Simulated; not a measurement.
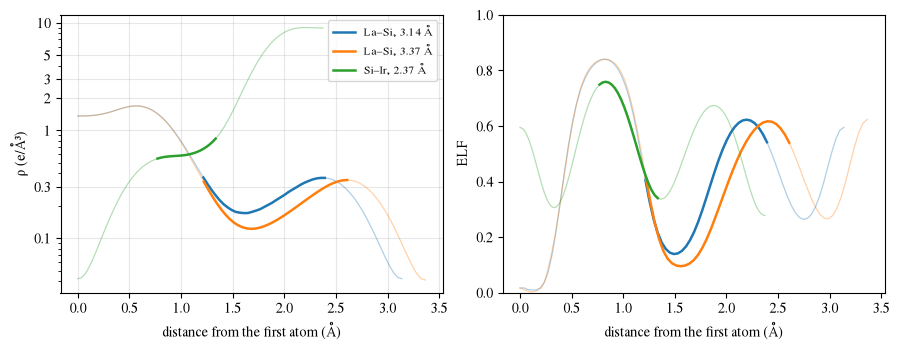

Figure. LaSi$_{3}$Ir. Valence pseudo-density and ELF along straight lines between neighbouring atoms. Thin, pale parts lie inside the atomic spheres.

Space group I4mm; computed without spin polarisation.

Computed with DFT PBEsol, plane waves, PAW.

Core electrons are frozen (PAW), and the valence fields are smoothed inside the atomic spheres.

Compare the contacts.

La–Si (3.14 Å): the density is about 0.17 e/Å³ at the midpoint; the ELF peaks at about 0.60 in the valence shell of Si, 0.9 Å from its nucleus, and drops to about 0.15 between the two atoms.
La–Si (3.37 Å): ρ is about 0.12 e/Å³ halfway; the ELF peaks at about 0.60 in the valence shell of Si, 1.0 Å from its nucleus, and drops to about 0.10 between the two atoms.
Si–Ir (2.37 Å): ρ at the midpoint is about 0.65 e/Å³; the ELF peaks at about 0.75 in the valence shell of Si, 0.8 Å from its nucleus, and is about 0.45 at the midpoint.

Run time: the run behind this (5 atoms in its input) took 3.8 min of wall time on one thread of Arm Neoverse V2. The host was shared with other jobs. The program was a development build.
